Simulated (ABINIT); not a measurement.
# Mg2Ge (Fm-3m): changed settings of a GW run in ABINIT

What do changed inputs do to GW on Mg2Ge (Fm-3m)?

Main program and level: ABINIT 10.8.3; PBE and many-body steps on it, plane waves.

The database entry behind the starting cell differs from later determinations by our own check (0.1 to 0.3 % short, probably kX units), so it need not match the best structure at ambient conditions.

**1. Set-up**

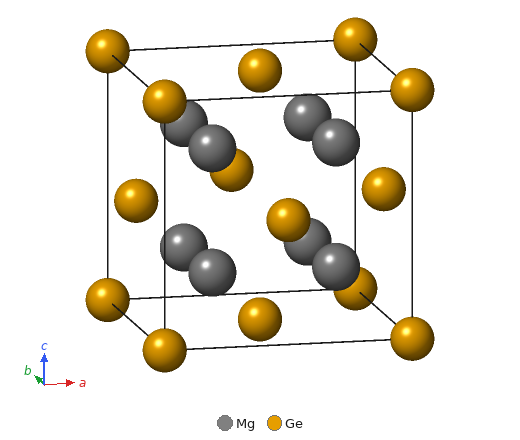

The starting structure, seen slightly off an axis (magnesium grey, germanium orange). This picture shows the conventional cell, with its axes. Some periodic images of atoms are drawn too.

The cell and positions come from the Crystallography Open Database and are kept as given unless a step says otherwise.

**2. Screening, 4×4×4 mesh, 107 bands, screening to 136.1 eV**

This step: ABINIT 10.8.3; RPA screening on PBE, plane waves, norm-conserving pseudopotentials.

The RPA dielectric matrix is built and inverted for each q.

File run.abi:

```
acell 3*1.0 Angstrom
rprim 
  -0.000000000000 3.189000000000 3.189000000000
  3.189000000000 -0.000000000000 3.189000000000
  3.189000000000 3.189000000000 -0.000000000000
ntypat 2
znucl 12 32
natom 3
typat 1 1 2
xred 
  0.250000000000 0.250000000000 0.250000000000
  0.750000000000 0.750000000000 0.750000000000
  0.000000000000 0.000000000000 0.000000000000
pp_dirpath "pseudos"
pseudos "Mg.upf, Ge.upf"
ecut 56
ngkpt 4 4 4
nshiftk 1
shiftk 0 0 0
kptopt 1
chksymbreak 0
istwfk *1
occopt 1
irdwfk 1
optdriver 3
nband 107
ecuteps 5
inclvkb 2
awtr 1
symchi 1
indata_prefix "in"
outdata_prefix "out"
tmpdata_prefix "tmp"
```

Launch:

```bash
$ OMP_NUM_THREADS=1 mpirun -n 8 abinit run.abi > log
```

What it wrote:

```text
.Version 10.8.3 of ABINIT. v10.8.2 released Aug 2026.

 Symmetries : space group Fm -3 m (#225); Bravais cF (face-center cubic)
[... echo of the input left out ...]
== DATASET  1 ==================================================================
-   mpi_nproc: 8, omp_nthreads: 1 (-1 if OMP is not activated)

--- !DatasetInfo
iteration_state: {dtset: 1, }
dimensions: {natom: 3, nkpt: 8, mband: 107, nsppol: 1, nspinor: 1, nspden: 1, mpw: 8801, }
cutoff_energies: {ecut:  56.0, pawecutdg:  -1.0, }
electrons: {nelect:   4.20000000E+01, charge:   0.00000000E+00, occopt:   1.00000000E+00, tsmear:   1.00000000E-02, }

 SCREENING: Calculation of the susceptibility and dielectric matrices

 Based on a program developped by R.W. Godby, V. Olevano, G. Onida, and L. Reining.
 Incorporated in ABINIT by V. Olevano, G.-M. Rignanese, and M. Torrent.
.Using double precision arithmetic ; gwpc =  8

[... cell and pseudopotentials left out ...]
--------------------------------------------------------------------------------

 ==== K-mesh for the wavefunctions ====
 Number of points in the irreducible wedge :     8
[... list of points left out ...]
 Together with 48 symmetry operations and time-reversal symmetry
 yields    64 points in the full Brillouin Zone.

 ==== Q-mesh for the screening function ====
 Number of points in the irreducible wedge :     8
[... list of points left out ...]
 Together with 48 symmetry operations and time-reversal symmetry
 yields    64 points in the full Brillouin Zone.

 setmesh: FFT mesh size selected  =    40x   40x   40
          total number of points  =        64000

 vcoul_init : cutoff-mode = AUXILIARY_FUNCTION
 q-points for optical limit:   1
     1)      0.000010    0.000020    0.000030

- screening: taking advantage of time-reversal symmetry
- Maximum band index for partially occupied states nbvw = 21
- Remaining bands to be divided among processors   nbcw = 86
- Number of bands treated by each node ~10

 Number of electrons calculated from density =   42.0000; Expected =   42.0000
 average of density, n =  0.095953
 r_s =    1.3550
 omega_plasma =   29.8803 [eV]

 calculating chi0 at frequencies [eV] :
  1    0.000000E+00    0.000000E+00
  2    0.000000E+00    2.988031E+01

--------------------------------------------------------------------------------
  q-point number  1        q = ( 0.000000, 0.000000, 0.000000) [r.l.u.]
--------------------------------------------------------------------------------
[... chi0 elements left out ...]
 For q-point:  0.000010 0.000020 0.000030
  dielectric constant =  37.3192
  dielectric constant without local fields =  41.9583

  Average fulfillment of the sum rule on Im[epsilon] for q-point    1 :     35.07  [%]
[... wings left out ...]
  q-point number  2        q = ( 0.250000, 0.000000, 0.000000) [r.l.u.]
--------------------------------------------------------------------------------
[... chi0 elements left out ...]
  Average fulfillment of the sum rule on Im[epsilon] for q-point    2 :     40.22  [%]

 [... 6 further q-points ...]
```

The job ended after 28 s (8 MPI ranks of AMD EPYC 9R45, shared host; peak memory 3.5 GiB).

This step gave:

* ε∞ with local fields, on this mesh, along the program's q direction: 37.32
* the same without local fields: 41.96
* plasma frequency: 29.88 eV
* plane waves in the screening matrix: 259

Local fields lower ε∞ by 11 %.

**3. Base**

The self-energy is evaluated for the states that the input lists, and the levels follow from it, in one-shot runs by the linearised quasiparticle equation.

This step: G0W0 on PBE, plane waves, norm-conserving pseudopotentials.

run.abi, as its differences from that of step 2:

```diff
@@ -24,8 +24,17 @@
 irdwfk 1
-optdriver 3
+optdriver 4
 nband 107
+gwcalctyp 0
+ecutsigx 56
+symsigma 1
+nkptgw 2
+kptgw 
+  0.0000000000 0.0000000000 0.0000000000
+  0.5000000000 0.5000000000 0.0000000000
+bdgw 
+  19 25
+  20 23
 ecuteps 5
-inclvkb 2
-awtr 1
-symchi 1
+irdscr 1
+ppmodel 1
 indata_prefix "in"
```

What it wrote:

```text
.Version 10.8.3 of ABINIT. v10.8.2 released Aug 2026.

 Symmetries : space group Fm -3 m (#225); Bravais cF (face-center cubic)
[... echo of the input left out ...]
== DATASET  1 ==================================================================
-   mpi_nproc: 8, omp_nthreads: 1 (-1 if OMP is not activated)

--- !DatasetInfo
iteration_state: {dtset: 1, }
dimensions: {natom: 3, nkpt: 8, mband: 107, nsppol: 1, nspinor: 1, nspden: 1, mpw: 8801, }
cutoff_energies: {ecut:  56.0, pawecutdg:  -1.0, }
electrons: {nelect:   4.20000000E+01, charge:   0.00000000E+00, occopt:   1.00000000E+00, tsmear:   1.00000000E-02, }

 SIGMA: Calculation of the GW corrections

 Based on a program developped by R.W. Godby, V. Olevano, G. Onida, and L. Reining.
 Incorporated in ABINIT by V. Olevano, G.-M. Rignanese, and M. Torrent.
.Using double precision arithmetic ; gwpc =  8

[... cell and pseudopotentials left out ...]
--------------------------------------------------------------------------------

 ==== K-mesh for the wavefunctions ====
 Number of points in the irreducible wedge :     8
[... list of points left out ...]
 Together with 48 symmetry operations and time-reversal symmetry
 yields    64 points in the full Brillouin Zone.

 ==== Q-mesh for screening function ====
 Number of points in the irreducible wedge :     8
[... list of points left out ...]
 Together with 48 symmetry operations and time-reversal symmetry
 yields    64 points in the full Brillouin Zone.

 vcoul_init : cutoff-mode = AUXILIARY_FUNCTION
 q-points for optical limit:   1
     1)      0.000010    0.000020    0.000030
 setmesh: FFT mesh size selected  =    60x   60x   60
          total number of points  =       216000

 Number of electrons calculated from density =   42.0000; Expected =   42.0000
 average of density, n =  0.095953
 r_s =    1.3550
 omega_plasma =   29.8803 [eV]

 === KS Band Gaps ===
  >>>> For spin  1
   Minimum direct gap =   1.0453 [eV], located at k-point      :   0.0000  0.0000  0.0000
   Fundamental gap    =   0.1347 [eV], Top of valence bands at :   0.0000  0.0000  0.0000
                                       Bottom of conduction at :   0.5000  0.5000  0.0000
 SIGMA fundamental parameters:
 PLASMON POLE MODEL  1
 number of plane-waves for SigmaX                 8801
 number of plane-waves for SigmaC and W            259
 number of plane-waves for wavefunctions          8801
 number of bands                                   107
 number of independent spin polarizations            1
 number of spinorial components                      1
 number of k-points in IBZ                           8
 number of q-points in IBZ                           8
 number of symmetry operations                      48
 number of k-points in BZ                           64
 number of q-points in BZ                           64
 number of frequencies for dSigma/dE                 9
 frequency step for dSigma/dE [eV]                0.25
 number of omega for Sigma on real axis              0
 max omega for Sigma on real axis  [eV]           0.00
 zcut for avoiding poles [eV]                     0.10

 EPSILON^-1 parameters (SCR file):
 dimension of the eps^-1 matrix on file            259
 dimension of the eps^-1 matrix used               259
 number of plane-waves for wavefunctions          8801
 number of bands                                   107
 number of q-points in IBZ                           8
 number of frequencies                               2
 number of real frequencies                          1
 number of imag frequencies                          1

 matrix elements of self-energy operator (all in [eV])

 Perturbative Calculation

--- !SelfEnergy_ee
iteration_state: {dtset: 1, }
kpoint     : [   0.000,    0.000,    0.000, ]
spin       : 1
KS_gap     :    1.045
QP_gap     :    1.602
Delta_QP_KS:    0.557
data: !SigmaeeData |
     Band     E0 <VxcDFT>   SigX SigC(E0)      Z dSigC/dE  Sig(E)    E-E0       E
       19   4.964 -11.379 -12.605   0.766   0.776  -0.289 -11.735  -0.356   4.608
       20   4.964 -11.379 -12.605   0.766   0.776  -0.289 -11.735  -0.356   4.608
       21   4.964 -11.379 -12.605   0.766   0.776  -0.289 -11.735  -0.356   4.608
       22   6.009 -11.247  -7.331  -3.660   0.782  -0.279 -11.046   0.200   6.210
       23   7.774  -9.833  -5.688  -3.968   0.776  -0.288  -9.695   0.138   7.912
       24   7.774  -9.833  -5.688  -3.968   0.776  -0.288  -9.695   0.138   7.912
       25   7.774  -9.833  -5.688  -3.968   0.776  -0.288  -9.695   0.138   7.912

--- !SelfEnergy_ee
iteration_state: {dtset: 1, }
kpoint     : [   0.500,    0.500,    0.000, ]
spin       : 1
KS_gap     :    2.156
QP_gap     :    2.536
Delta_QP_KS:    0.379
data: !SigmaeeData |
     Band     E0 <VxcDFT>   SigX SigC(E0)      Z dSigC/dE  Sig(E)    E-E0       E
       20   2.942 -10.548 -12.606   1.443   0.764  -0.309 -11.017  -0.469   2.473
       21   2.942 -10.548 -12.606   1.443   0.764  -0.309 -11.017  -0.469   2.473
       22   5.099  -8.133  -4.808  -3.440   0.789  -0.267  -8.223  -0.090   5.009
       23   5.507  -9.743  -6.202  -3.498   0.783  -0.278  -9.709   0.034   5.541

== END DATASET(S) ==============================================================
================================================================================

 -outvars: echo values of variables after computation  --------
           etotal      0.0000000000E+00
            nband         107
             nkpt           8
          spgroup         225
 [... the other variables as echoed above ...]

 Calculation completed.
```

Elapsed: 7.2 s, on 8 MPI ranks; peak memory 2.6 GiB; 56 s of CPU time.

This step gave:

| Quantity | Value |
| --- | --- |
| G0W0 gap on the points computed | 0.4010 eV |
| starting gap on the mesh | 0.1350 eV |
| k of the valence top | 0, 0, 0 |
| k of the conduction bottom | 0.5, 0.5, 0 |
| Z at the valence top | 0.776 |
| Z at the conduction bottom | 0.789 |
| least direct G0W0 gap on the computed points | 1.602 eV |

The gap on the mesh goes from 0.13 eV to 0.40 eV, a correction of +0.27 eV.

**4. Broadening of the poles**

run.abi, as its differences from that of step 3:

```diff
@@ -39,2 +39,3 @@
 ppmodel 1
+zcut 0.5 eV
 indata_prefix "in"
```

What it wrote:

```text
.Version 10.8.3 of ABINIT. v10.8.2 released Aug 2026.

 Symmetries : space group Fm -3 m (#225); Bravais cF (face-center cubic)
[... echo of the input left out ...]
== DATASET  1 ==================================================================
-   mpi_nproc: 8, omp_nthreads: 1 (-1 if OMP is not activated)

--- !DatasetInfo
iteration_state: {dtset: 1, }
dimensions: {natom: 3, nkpt: 8, mband: 107, nsppol: 1, nspinor: 1, nspden: 1, mpw: 8801, }
cutoff_energies: {ecut:  56.0, pawecutdg:  -1.0, }
electrons: {nelect:   4.20000000E+01, charge:   0.00000000E+00, occopt:   1.00000000E+00, tsmear:   1.00000000E-02, }

 SIGMA: Calculation of the GW corrections

 Based on a program developped by R.W. Godby, V. Olevano, G. Onida, and L. Reining.
 Incorporated in ABINIT by V. Olevano, G.-M. Rignanese, and M. Torrent.
.Using double precision arithmetic ; gwpc =  8

[... cell and pseudopotentials left out ...]
--------------------------------------------------------------------------------

 ==== K-mesh for the wavefunctions ====
 Number of points in the irreducible wedge :     8
[... list of points left out ...]
 Together with 48 symmetry operations and time-reversal symmetry
 yields    64 points in the full Brillouin Zone.

 ==== Q-mesh for screening function ====
 Number of points in the irreducible wedge :     8
[... list of points left out ...]
 Together with 48 symmetry operations and time-reversal symmetry
 yields    64 points in the full Brillouin Zone.

 vcoul_init : cutoff-mode = AUXILIARY_FUNCTION
 q-points for optical limit:   1
     1)      0.000010    0.000020    0.000030
 setmesh: FFT mesh size selected  =    60x   60x   60
          total number of points  =       216000

 Number of electrons calculated from density =   42.0000; Expected =   42.0000
[...]
number of omega for Sigma on real axis              0
 max omega for Sigma on real axis  [eV]           0.00
 zcut for avoiding poles [eV]                     0.50

 EPSILON^-1 parameters (SCR file):
 dimension of the eps^-1 matrix on file            259
 dimension of the eps^-1 matrix used               259
 number of plane-waves for wavefunctions          8801
 number of bands                                   107
 number of q-points in IBZ                           8
 number of frequencies                               2
 number of real frequencies                          1
 number of imag frequencies                          1

 matrix elements of self-energy operator (all in [eV])

 Perturbative Calculation

--- !SelfEnergy_ee
iteration_state: {dtset: 1, }
kpoint     : [   0.000,    0.000,    0.000, ]
spin       : 1
KS_gap     :    1.045
QP_gap     :    1.602
Delta_QP_KS:    0.557
data: !SigmaeeData |
     Band     E0 <VxcDFT>   SigX SigC(E0)      Z dSigC/dE  Sig(E)    E-E0       E
       19   4.964 -11.379 -12.605   0.766   0.776  -0.289 -11.735  -0.356   4.608
       20   4.964 -11.379 -12.605   0.766   0.776  -0.289 -11.735  -0.356   4.608
       21   4.964 -11.379 -12.605   0.766   0.776  -0.289 -11.735  -0.356   4.608
[...]
--- !SelfEnergy_ee
iteration_state: {dtset: 1, }
kpoint     : [   0.500,    0.500,    0.000, ]
spin       : 1
KS_gap     :    2.156
QP_gap     :    2.536
Delta_QP_KS:    0.379
data: !SigmaeeData |
     Band     E0 <VxcDFT>   SigX SigC(E0)      Z dSigC/dE  Sig(E)    E-E0       E
[...]
22   5.099  -8.133  -4.808  -3.440   0.789  -0.267  -8.223  -0.090   5.009
       23   5.507  -9.743  -6.202  -3.498   0.783  -0.278  -9.709   0.034   5.541

== END DATASET(S) ==============================================================
================================================================================

 -outvars: echo values of variables after computation  --------
           etotal      0.0000000000E+00
            nband         107
             nkpt           8
          spgroup         225
 [... the other variables as echoed above ...]

 Calculation completed.
```

It took 7.3 s on 8 MPI ranks; peak memory 2.6 GiB.

Numbers from this step:

| Property | Result |
| --- | --- |
| G0W0 gap on the points computed | 0.4010 eV |
| starting gap on the mesh | 0.1350 eV |
| k of the valence top | 0, 0, 0 |
| k of the conduction bottom | 0.5, 0.5, 0 |
| Z at the valence top | 0.776 |
| Z at the conduction bottom | 0.789 |
| least direct G0W0 gap on the computed points | 1.602 eV |

Against G0W0 in ABINIT (4×4×4 mesh, 107 bands, screening to 136.1 eV, Godby-Needs plasmon pole), the gap moves by +0.000 eV.

**5. Exchange cutoff**

run.abi, as its differences from that of step 4:

```diff
@@ -27,3 +27,3 @@
 gwcalctyp 0
-ecutsigx 56
+ecutsigx 112
 symsigma 1
@@ -39,3 +39,2 @@
 ppmodel 1
-zcut 0.5 eV
 indata_prefix "in"
```

What it wrote:

```text
.Version 10.8.3 of ABINIT. v10.8.2 released Aug 2026.

 Symmetries : space group Fm -3 m (#225); Bravais cF (face-center cubic)
[... echo of the input left out ...]
== DATASET  1 ==================================================================
-   mpi_nproc: 8, omp_nthreads: 1 (-1 if OMP is not activated)

--- !DatasetInfo
iteration_state: {dtset: 1, }
dimensions: {natom: 3, nkpt: 8, mband: 107, nsppol: 1, nspinor: 1, nspden: 1, mpw: 8801, }
cutoff_energies: {ecut:  56.0, pawecutdg:  -1.0, }
electrons: {nelect:   4.20000000E+01, charge:   0.00000000E+00, occopt:   1.00000000E+00, tsmear:   1.00000000E-02, }

 SIGMA: Calculation of the GW corrections

 Based on a program developped by R.W. Godby, V. Olevano, G. Onida, and L. Reining.
 Incorporated in ABINIT by V. Olevano, G.-M. Rignanese, and M. Torrent.
.Using double precision arithmetic ; gwpc =  8

[... cell and pseudopotentials left out ...]
--------------------------------------------------------------------------------

 ==== K-mesh for the wavefunctions ====
 Number of points in the irreducible wedge :     8
[... list of points left out ...]
 Together with 48 symmetry operations and time-reversal symmetry
 yields    64 points in the full Brillouin Zone.

 ==== Q-mesh for screening function ====
 Number of points in the irreducible wedge :     8
[... list of points left out ...]
 Together with 48 symmetry operations and time-reversal symmetry
 yields    64 points in the full Brillouin Zone.

 vcoul_init : cutoff-mode = AUXILIARY_FUNCTION
 q-points for optical limit:   1
     1)      0.000010    0.000020    0.000030
 setmesh: FFT mesh size selected  =    72x   72x   72
          total number of points  =       373248

 Number of electrons calculated from density =   42.0000; Expected =   42.0000
[...]
number of omega for Sigma on real axis              0
 max omega for Sigma on real axis  [eV]           0.00
 zcut for avoiding poles [eV]                     0.10

 EPSILON^-1 parameters (SCR file):
 dimension of the eps^-1 matrix on file            259
 dimension of the eps^-1 matrix used               259
 number of plane-waves for wavefunctions          8801
 number of bands                                   107
 number of q-points in IBZ                           8
 number of frequencies                               2
 number of real frequencies                          1
 number of imag frequencies                          1

 matrix elements of self-energy operator (all in [eV])

 Perturbative Calculation

--- !SelfEnergy_ee
iteration_state: {dtset: 1, }
kpoint     : [   0.000,    0.000,    0.000, ]
spin       : 1
KS_gap     :    1.045
QP_gap     :    1.607
Delta_QP_KS:    0.561
data: !SigmaeeData |
     Band     E0 <VxcDFT>   SigX SigC(E0)      Z dSigC/dE  Sig(E)    E-E0       E
       19   4.964 -11.379 -12.611   0.766   0.776  -0.289 -11.741  -0.362   4.602
       20   4.964 -11.379 -12.611   0.766   0.776  -0.289 -11.741  -0.362   4.602
       21   4.964 -11.379 -12.611   0.766   0.776  -0.289 -11.741  -0.362   4.602
[...]
--- !SelfEnergy_ee
iteration_state: {dtset: 1, }
kpoint     : [   0.500,    0.500,    0.000, ]
spin       : 1
KS_gap     :    2.156
QP_gap     :    2.538
Delta_QP_KS:    0.381
data: !SigmaeeData |
     Band     E0 <VxcDFT>   SigX SigC(E0)      Z dSigC/dE  Sig(E)    E-E0       E
[...]
22   5.099  -8.133  -4.810  -3.440   0.789  -0.267  -8.225  -0.091   5.007
       23   5.507  -9.743  -6.204  -3.498   0.783  -0.278  -9.711   0.032   5.539

== END DATASET(S) ==============================================================
================================================================================

 -outvars: echo values of variables after computation  --------
           etotal      0.0000000000E+00
            nband         107
             nkpt           8
          spgroup         225
 [... the other variables as echoed above ...]

 Calculation completed.
```

The job ended after 8.9 s (8 MPI ranks; peak memory 3 GiB).

This step gave:

- G0W0 gap on the points computed: 0.4050 eV
- starting gap on the mesh: 0.1350 eV
- k of the valence top: 0, 0, 0
- k of the conduction bottom: 0.5, 0.5, 0
- Z at the valence top: 0.776
- Z at the conduction bottom: 0.789
- least direct G0W0 gap on the computed points: 1.607 eV

(Part 1 of 2 ends here.)

[Paths, hosts, dates, memory and timing lines, banners, echoed tables and standing remarks are left out of the program output.]

[Logs are printed without paths, hosts, clocks, repeated set-up lines and the standing remarks that a program may print on its own settings, such as how far it seeks lower states.]

[Runs of the session that timed out or met a known fault of the program may be left out.]

[Hosts, paths, dates, database ids (printed as entryN), source tags and the programs' standing remarks are cut or masked in the printed files.]

[G0W0 gaps are taken among the corrected bands and points alone; a level outside them can change the order at an edge.]

[Where the unnamed code stands beside ABINIT at settings called matched, ABINIT's density can come from a denser mesh and the files from another edition; pairs whose starting gaps differed by over 0.03 eV were left out, so agreement reads better than it is.]
